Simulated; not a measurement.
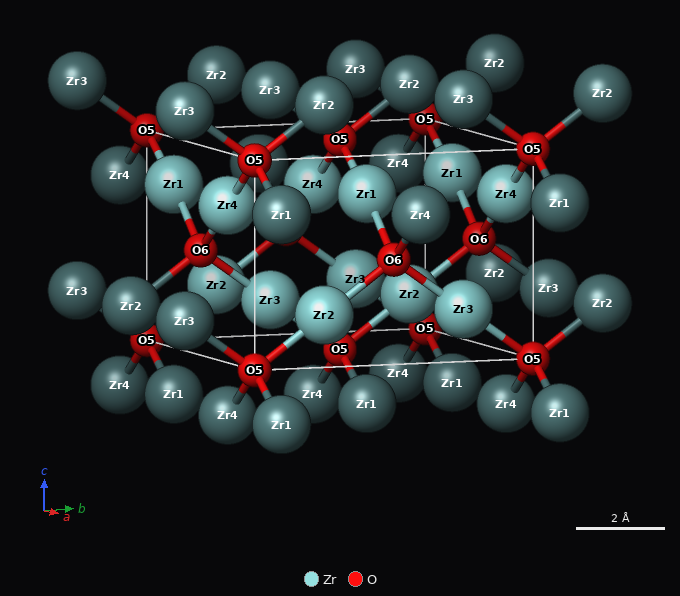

Figure 1. The input geometry of run A (ball-and-stick view of the cell 2 times as large as that of the calculation, set on its symmetry axes, seen slightly off an axis; neighbours outside the cell are drawn fainter; atoms are numbered from 1 in the order of the input). An atom can appear more than once, as a periodic image. Near neighbours in the periodic cell (some may lie outside the picture): Zr has 2 O at 2.00 to 2.16 Å; O has 4 Zr at 2.00 to 2.16 Å.

## Zr$_{2}$O: one change and its effect

System: Zr$_{2}$O (Cm, 6 atoms in the cell).
Method of run A: DFT PBEsol, scalar-relativistic, plane waves, PAW, no spin polarisation.

The structure derives from a Materials Project entry. Text and figures count atoms from 1; the logs count them from 0 in places.

The input, run A:
```yaml
crystal:
  lattice:
    - [4.8002881811, 0.0, 0.0]
    - [0.0, 4.8002881811, 0.0]
    - [0.0, 0.0, 4.8002881811]
  atoms:
    - { symbol: Zr, position: [0.25, 0.25, 0.7777691661] }
    - { symbol: Zr, position: [0.75, 0.25, 0.25] }
    - { symbol: Zr, position: [0.25, 0.75, 0.25] }
    - { symbol: Zr, position: [0.75, 0.75, 0.75] }
    - { symbol: O, position: [0.0, 0.0, 0.0] }
    - { symbol: O, position: [0.5, 0.5, 0.5] }
basis:
  ecutwfc: 420
kpoints:
  mp_grid: { grid: [10, 10, 10] }
hamiltonian:
  xc: pbesol
scf:
  occupations: { method: gaussian, width: 0.15 }
output:
  forces: true
  stress: true
  eigenvalues: true
```

Command:
```bash
dft run input.yaml --threads 1 --pin off --max-ram 2560MiB --backend cpu --events-out ev --progress --plain --runs-dir out
```

Hardware: 1 thread of Intel Xeon @ 2.70GHz, 189 GiB of memory available, shared host.

Output, shortened to warnings, some set-up lines, iterations and results (run A):
```
Basis set: ecut = 420 eV, 2109 PW (Γ), exchange–correlation on 72×72×72 points (8 copies of the dense FFT grid, shifted against one another)
Symmetry: 2 space group operations
k-points: 282 of 1000 (time reversal used)
Initial density: superposition of atomic densities (neutral atoms: chi_scale 0, normalization atom), corrected by the library's trained network
[...]
SCF iter   1: F=—  HF=-17640.925003 eV  |F-HF|=—  |Δ(HF+E_count)|=         —  Δρ=4.88e-3  dr2=1.59e-2  ethr=1.77e-3  ⟨swp⟩=4.1  Hψ=38570  notcnv=0
SCF iter   2: F=—  HF=-17640.923572 eV  |F-HF|=—  |Δ(HF+E_count)|=   1.43e-3  Δρ=2.34e-3  dr2=5.96e-3  ethr=2.65e-5  ⟨swp⟩=2.0  Hψ=16988  notcnv=0
SCF iter   3: F=—  HF=-17640.923368 eV  |F-HF|=—  |Δ(HF+E_count)|=   2.04e-4  Δρ=1.29e-3  dr2=1.45e-3  ethr=9.93e-6  ⟨swp⟩=2.1  Hψ=13008  notcnv=0
SCF iter   4: F=—  HF=-17640.923174 eV  |F-HF|=—  |Δ(HF+E_count)|=   1.94e-4  Δρ=2.01e-4  dr2=4.32e-5  ethr=2.42e-6  ⟨swp⟩=2.0  Hψ=13632  notcnv=0
SCF iter   5: F=—  HF=-17640.923193 eV  |F-HF|=—  |Δ(HF+E_count)|=   1.84e-5  Δρ=1.04e-4  dr2=9.26e-6  ethr=7.21e-8  ⟨swp⟩=2.0  Hψ=16194  notcnv=0
SCF iter   6: F=—  HF=-17640.923191 eV  |F-HF|=—  |Δ(HF+E_count)|=   1.87e-6  Δρ=2.30e-5  dr2=4.75e-7  ethr=1.54e-8  ⟨swp⟩=2.0  Hψ=13835  notcnv=0
SCF iter   7: F=-17640.923191 eV  HF=-17640.923191 eV  |F-HF|=8.06e-9  |Δ(HF+E_count)|=   5.22e-8  Δρ=5.15e-6  dr2=3.15e-8  ethr=1.67e-10  ⟨swp⟩=5.0  Hψ=34538  notcnv=0
SCF 1 converged in 7 iterations: F = -17640.923191 eV  dr2 = 3.15e-8
SCF converged after 7 iterations
Free energy (F): -17640.923191 eV
Harris-Foulkes:  -17640.923191 eV  (|F-HF|=8.06e-9)
Internal energy: -17640.819943 eV  (E = F + TS)
E sigma→0 (E₀):  -17640.871567 eV
Entropy (-TS):   -0.103248 eV (-17.208 meV/atom)
Fermi energy:    12.939585 eV
--- Per-component energies (eV) ---
  E_band       = -439.591686
  E_kinetic    = 1686.498555
  E_local      = -3516.354236  (includes V_loc(G=0)·N_el)
  E_nonlocal   = 420.932554
  E_hartree    = 1157.601556
  E_xc         = -787.591607
  E_vxc        = -948.485561  (∫ρ·V_xc dr)
  E_paw        = -11905.030316  (= ΣΔE_a)
  E_vpaw       = -397.391781  (= ΣTr[D̂ρ^β])
  E_aug_tail   = 0.005091  (compensation charges beyond the density's cutoff)
  E_ewald      = -4697.614998
  E_core_change = 0.733458  (= ΣΔE_core)
  E_smearing   = -0.103248  (= −TS)
  E_closure    = 0.000000  (closes the sum)
  Σ components = -17640.923191   (vs F -17640.923191, Δ=0.00e0)
--- Forces (eV/Å), atoms counted from 1 ---
  atom   1  Zr     0.78433740     0.78433740    -0.98468572
  atom   2  Zr    -0.38661233     0.15646253     0.23855127
  atom   3  Zr     0.15646253    -0.38661233     0.23855127
  atom   4  Zr    -0.15859159    -0.15859159     0.01566981
  atom   5  O     -0.26092560    -0.26092560     0.26086848
  atom   6  O     -0.13469587    -0.13469587     0.23104685
  max |Σ_I F_I| component: 2.55e-5 eV/Å
--- Stress (GPa, compression-positive) ---
        0.345527       0.193402      -0.132150
        0.193402       0.345527      -0.132150
       -0.132150      -0.132150       0.294089
  P = ⅓ Tr σ = 0.3284 GPa (3.284 kbar)
```

The input of run B differs as follows (lines with − go, lines with + come):
```diff
-    - { symbol: Zr, position: [0.25, 0.25, 0.7777691661] }
+    - { symbol: Zr, position: [0.25, 0.25, 0.7083358348] }
```

Predict how the results change.

With the same functional and potentials, run B lies 13.8 meV per atom higher. The pressure goes from 0.33 to 0.73 GPa. The largest force goes from 1.483 to 2.253 eV/Å. The number of SCF iterations is the same.

Output, shortened to warnings, some set-up lines, iterations and results (run B):
```
Basis set: ecut = 420 eV, 2109 PW (Γ), exchange–correlation on 72×72×72 points (8 copies of the dense FFT grid, shifted against one another)
Symmetry: 2 space group operations
k-points: 282 of 1000 (time reversal used)
Initial density: superposition of atomic densities (neutral atoms: chi_scale 0, normalization atom), corrected by the library's trained network
[...]
SCF iter   1: F=—  HF=-17640.843041 eV  |F-HF|=—  |Δ(HF+E_count)|=         —  Δρ=5.25e-3  dr2=1.87e-2  ethr=1.77e-3  ⟨swp⟩=4.1  Hψ=38616  notcnv=0
SCF iter   2: F=—  HF=-17640.841057 eV  |F-HF|=—  |Δ(HF+E_count)|=   1.98e-3  Δρ=2.46e-3  dr2=6.47e-3  ethr=3.11e-5  ⟨swp⟩=2.0  Hψ=15814  notcnv=0
SCF iter   3: F=—  HF=-17640.840760 eV  |F-HF|=—  |Δ(HF+E_count)|=   2.97e-4  Δρ=1.33e-3  dr2=1.62e-3  ethr=1.08e-5  ⟨swp⟩=2.3  Hψ=13985  notcnv=0
SCF iter   4: F=—  HF=-17640.840556 eV  |F-HF|=—  |Δ(HF+E_count)|=   2.04e-4  Δρ=2.26e-4  dr2=6.10e-5  ethr=2.69e-6  ⟨swp⟩=2.1  Hψ=13796  notcnv=0
SCF iter   5: F=—  HF=-17640.840570 eV  |F-HF|=—  |Δ(HF+E_count)|=   1.40e-5  Δρ=1.41e-4  dr2=1.81e-5  ethr=1.02e-7  ⟨swp⟩=2.0  Hψ=16405  notcnv=0
SCF iter   6: F=—  HF=-17640.840566 eV  |F-HF|=—  |Δ(HF+E_count)|=   3.69e-6  Δρ=2.68e-5  dr2=6.33e-7  ethr=3.01e-8  ⟨swp⟩=2.0  Hψ=13919  notcnv=0
SCF iter   7: F=-17640.840566 eV  HF=-17640.840566 eV  |F-HF|=4.13e-8  |Δ(HF+E_count)|=   8.25e-8  Δρ=7.10e-6  dr2=7.56e-8  ethr=1.67e-10  ⟨swp⟩=5.3  Hψ=35832  notcnv=0
SCF 1 converged in 7 iterations: F = -17640.840566 eV  dr2 = 7.56e-8
SCF converged after 7 iterations
Free energy (F): -17640.840566 eV
Harris-Foulkes:  -17640.840566 eV  (|F-HF|=4.13e-8)
Internal energy: -17640.740288 eV  (E = F + TS)
E sigma→0 (E₀):  -17640.790427 eV
Entropy (-TS):   -0.100278 eV (-16.713 meV/atom)
Fermi energy:    12.934708 eV
--- Per-component energies (eV) ---
  E_band       = -439.620437
  E_kinetic    = 1686.947879
  E_local      = -3523.531157  (includes V_loc(G=0)·N_el)
  E_nonlocal   = 421.054685
  E_hartree    = 1160.993525
  E_xc         = -787.694910
  E_vxc        = -948.623922  (∫ρ·V_xc dr)
  E_paw        = -11905.088222  (= ΣΔE_a)
  E_vpaw       = -397.461022  (= ΣTr[D̂ρ^β])
  E_aug_tail   = 0.005092  (compensation charges beyond the density's cutoff)
  E_ewald      = -4694.160635
  E_core_change = 0.733458  (= ΣΔE_core)
  E_smearing   = -0.100278  (= −TS)
  E_closure    = 0.000000  (closes the sum)
  Σ components = -17640.840566   (vs F -17640.840566, Δ=0.00e0)
--- Forces (eV/Å), atoms counted from 1 ---
  atom   1  Zr    -1.19104627    -1.19104627     1.49637160
  atom   2  Zr     0.57498973    -0.23002201    -0.36305566
  atom   3  Zr    -0.23002201     0.57498973    -0.36305566
  atom   4  Zr     0.23822373     0.23822373    -0.02548919
  atom   5  O      0.16144850     0.16144850    -0.33871557
  atom   6  O      0.44644830     0.44644830    -0.40604650
  max |Σ_I F_I| component: 4.20e-5 eV/Å
--- Stress (GPa, compression-positive) ---
        0.781393       0.433760      -0.296273
        0.433760       0.781393      -0.296273
       -0.296273      -0.296273       0.637043
  P = ⅓ Tr σ = 0.7333 GPa (7.333 kbar)
```

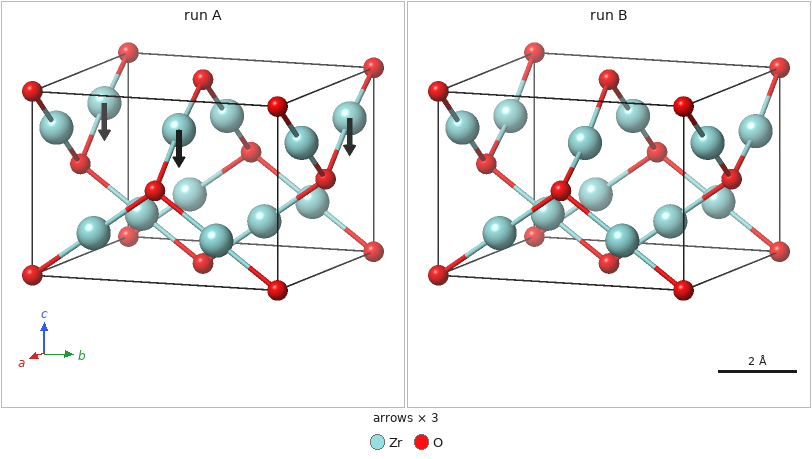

Figure 2. The two input geometries at one scale (ball-and-stick view of the cell 2 times as large as that of the calculation, set on its symmetry axes, seen slightly off an axis). The black arrows on the first give the shifts of the atoms relative to the cell, magnified 3 times. The atom that moves furthest is a Zr atom (0.33 Å). O stays in place. The cell doesn't change. Among the contacts that change: O–Zr 2.005 → 2.200 Å, O–Zr 2.158 → 1.970 Å.

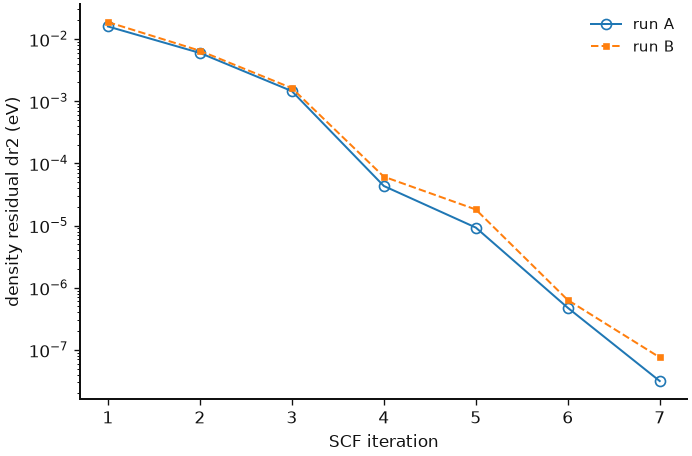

Figure 3. Convergence of the two runs: density residual dr2 against the SCF iteration. Run A takes 7 iterations in all, and run B takes 7.

The two runs side by side:

```tsv
quantity	run A	run B
outcome	converged	converged
free energy per atom (eV)	−2940.1539	−2940.1401
energy per atom, smearing taken to zero (eV)	−2940.1453	−2940.1317
gap on the mesh (eV)	0.00	0.00
pressure (GPa)	0.33	0.73
largest force (eV/Å)	1.483	2.253
SCF iterations	7	7
irreducible k-points	282	282
plane waves at Γ	2109	2109
wall time (shared host)	92 s	84 s
```
